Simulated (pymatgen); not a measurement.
# ScZnMo₃O₈: powder lines when the lattice is scaled

ScZnMo₃O₈ in the hexagonal space group P6₃mc, with a = 6.318 Å and c = 9.619 Å (computed by DFT). Kinematic patterns for Cr Kα radiation (2.2910 Å), computed for this cell and for copies with all axes scaled by −1.0 % and +1.0 %.

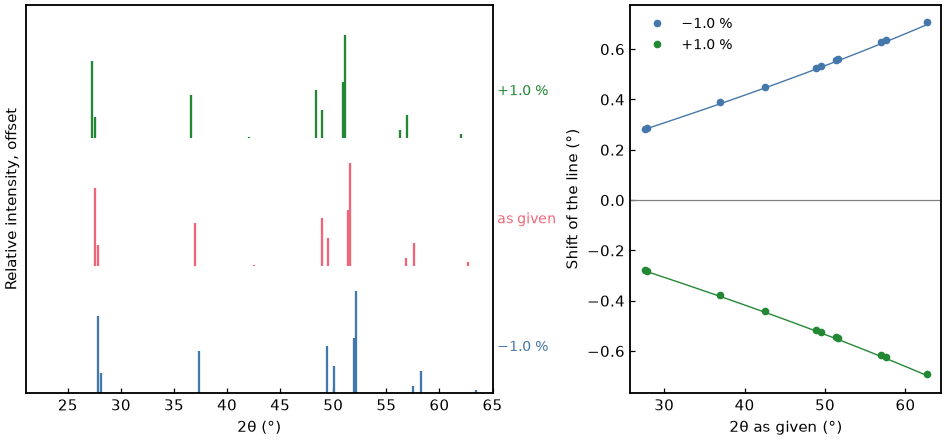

When every axis shrinks by 1.0 %, (002) at 27.56° moves by 0.28° and (104) at 62.71° by 0.71°. Differentiating Bragg's law gives Δ(2θ) = −2 tan θ · Δd/d (the curves on the right), so the same strain shifts lines at high angles most. That's why lattice constants are best taken from them. The run says nothing on whether this crystal structure is the stable one.

Run times and hardware (pymatgen, X-ray powder pattern, ScZnMo3O8): 2 runs, 1.4 to 1.5 s each, on 1 thread of Arm Neoverse V1, shared host.
